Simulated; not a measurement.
# Elastic response of Priceite (P2_1/c), Ca2B5H7O13 (108 atoms): runs compared

How stiff is Priceite (P2_1/c), Ca2B5H7O13 (108 atoms), and how do its levels respond to strain?

Computed with an electronic-structure code: Kohn-Sham DFT, PBE+D4, PAW (set soft_2), plane waves.

## 1. The cell as built

The cell holds 108 atoms: 8 Ca, 20 B, 28 H and 52 O. Its edges and angles: a = 11.580 Å, b = 6.984 Å, c = 12.352 Å, α = 90.0°, β = 110.6°, γ = 90.0°. It derives from Ca2B5H7O13 (P2_1/c), repeated 1×1×1. Ca2B5H7O13, space group P2_1/c, structure from the Crystallography Open Database, 1 x 1 x 1 conventional cells; every coordinate displaced by a Gaussian of 0.02 Å; bonds to H set to neutron lengths (C-H 1.089, N-H 1.015, O-H 0.983, B-H 1.19 Å) where the listed ones are shorter.

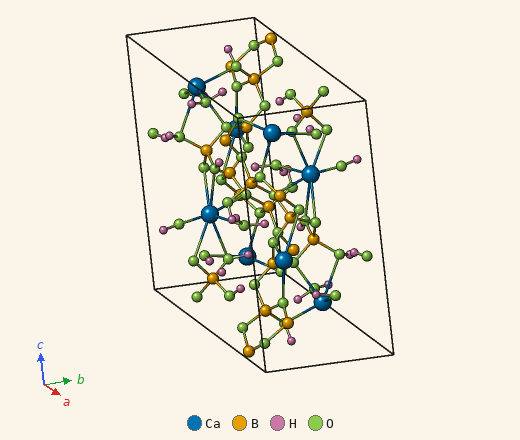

The cell as built. Bonds to atoms that aren't drawn are left out. Some periodic images of atoms are drawn too.

## 2. The reference run

The reference is a single point at the end of the relaxation.

Every strained cell starts from the geometry of this run, and its atoms are relaxed with the cell held.

Its input, with most atom lines left out:

```yaml
crystal:
  lattice:
    - [11.58198, -0.00045, -0.00791]
    - [-0.00027, 6.97064, 4.0e-05]
    - [-4.34914, 0.00023, 11.5533]
  atoms:
    - { symbol: Ca, position: [0.00848, 0.75899, 0.58003] }
    - { symbol: Ca, position: [0.99168, 0.25901, 0.92018] }
    - { symbol: Ca, position: [0.99171, 0.2409, 0.42022] }
    - { symbol: Ca, position: [0.0085, 0.74086, 0.08004] }
    - { symbol: Ca, position: [0.3092, 0.24039, 0.37915] }
    - { symbol: Ca, position: [0.69095, 0.74042, 0.12116] }
    - { symbol: Ca, position: [0.69099, 0.75935, 0.62113] }
    [... atom lines 8 to 108 left out ...]
kpoints:
  mp_grid: { grid: [1, 2, 1] }
hamiltonian:
  xc: pbe
  dispersion: d4
scf:
  occupations: { method: fixed }
output:
  forces: true
  stress: true
  populations: true
  dos:
    method: { smearing: { sigma: 0.08 } }
    de: 0.1
    projected: { site_lists: { B: [B], Ca: [Ca], H: [H], O: [O] } }
  eigenvalues: true
  write_density: true
  write_potential: true
  volumetric_format: npy
```

```
free energy per atom   : -441.7400 eV/atom
r.m.s. force component : 0.0032 eV/Å
pressure               : -0.019 GPa
```

Filled and empty levels are parted by 5.74 eV on the run's k-points; the mesh holds the band edges only if they fold onto it, so the gap at this level can be narrower or closed, while semilocal functionals tend to narrow gaps against experiment.

## 3. The runs

Each row is one run, on 4 threads of Intel Xeon Platinum 8488C (Sapphire Rapids), shared host. The free energy is the program's total, comparable only between runs with the same functional, potentials and atoms.

```
                                 run  atoms    outcome  ionic steps, all passes  free energy (eV)     time  host memory (GiB)
           Single point at the start    108  converged                        -        -47704.761     12 s                2.9
              Cell and atoms relaxed    108  converged                        8        -47707.916     90 s                3.0
Single point at the relaxed geometry    108  converged                        -        -47707.916     23 s                3.1
                         Volume -3 %    108  converged                        6        -47707.749     86 s                3.0
                         Volume +3 %    108  converged                        5        -47707.771     85 s                3.2
                         Volume -6 %    108  converged                        6        -47707.211     94 s                3.0
                         Volume +6 %    108  converged                        7        -47707.400  2.1 min                3.3
                        Volume -10 %    108  converged                       27        -47705.728  5.9 min                2.8
            Stretched by 1 % along x    108  converged                        4        -47707.896     59 s                3.1
           Compressed by 1 % along x    108  converged                        5        -47707.891     79 s                3.1
                Sheared by 2 % in xy    108  converged                        5        -47707.890     78 s                3.1
```

In some runs the program notes that the SCF threshold is loose for the stress and the dispersion model switches parameters near this geometry. Further notices: relaxed geometry near dispersion switch.

## 4. Pressure against volume

Atoms are relaxed at each volume, in the scaled cell.

```
volume change (%)  volume (Å³/atom)  energy change (meV/atom)  pressure (GPa)  largest move on relaxing (Å)  bonds  gap (eV)
              -10             7.771                     20.26            8.95                          0.20    168                6.44
               -6             8.116                      6.52            4.33                          0.13    168                6.17
               -3             8.375                      1.54            1.90                          0.07    168                5.96
               +0             8.634                      0.00           -0.02                             -    168                5.74
               +3             8.893                      1.34           -1.48                          0.07    168                5.52
               +6             9.152                      4.77           -2.72                          0.16    168                5.31
```

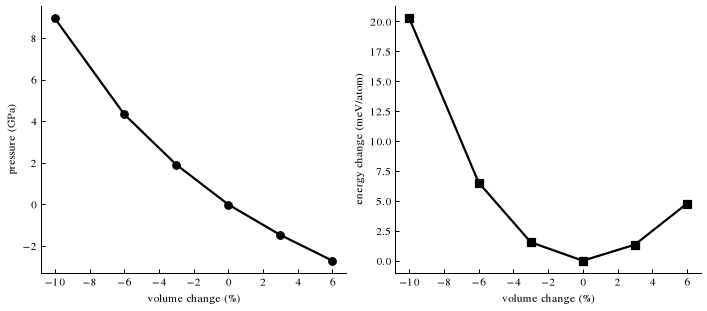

Pressure and energy against volume.

## 5. Uniaxial strain and shear

Stress (GPa, compression positive) less that of the relaxed cell, atoms relaxed:

```
                   strain      xx      yy      zz      xy  energy change (meV/atom)
 stretched by 1 % along x  -0.449  -0.143  -0.222  -0.001                      0.18
compressed by 1 % along x   0.655   0.174   0.266   0.001                      0.23
     sheared by 2 % in xy   0.032   0.008   0.020  -0.340                      0.24
```

## 6. What came out

The bulk modulus, from the slope of pressure against ln V over the three points nearest the relaxed volume, is 56.5 GPa; a quadratic over all points gives a pressure derivative of about 8.7. The gap goes from 6.44 eV at the smallest volume to 5.31 eV at the largest, -6.9 eV per unit of ln V by a straight line, on the run's k-points. Stretch and compression disagree (xx stress changes of -0.45 and 0.66 GPa), so C11 is only a mean of unlike responses. In the Cartesian axes of the cell, finite differences give C11 = 55.2, C12 = 15.8, C13 = 24.4 and C66 = 17.0 GPa (the shear of 2 % is the engineering strain, εxy = 0.01).

**Limits.** Strains are finite and relaxations stop at the force tolerance of the input, which can leave moduli too stiff; they are those of a static cell at zero temperature. Volumes are changed with the cell's shape held, so in an anisotropic solid the modulus lies over the one under free hydrostatic load. The program notes that the SCF threshold of the relaxations is loose for the stress. The relaxed geometry lies near a switch of the dispersion model's C6 values, so it may be an artefact of their interpolation.

The DFT runs together took 18 min of wall time.

[Logs are printed without paths, hosts, clocks, repeated set-up lines and the standing remarks that a program may print on its own settings, such as how far it seeks lower states.]

[Hosts, paths, dates, database ids (printed as entryN), source tags and the programs' standing remarks are cut or masked in the printed files.]
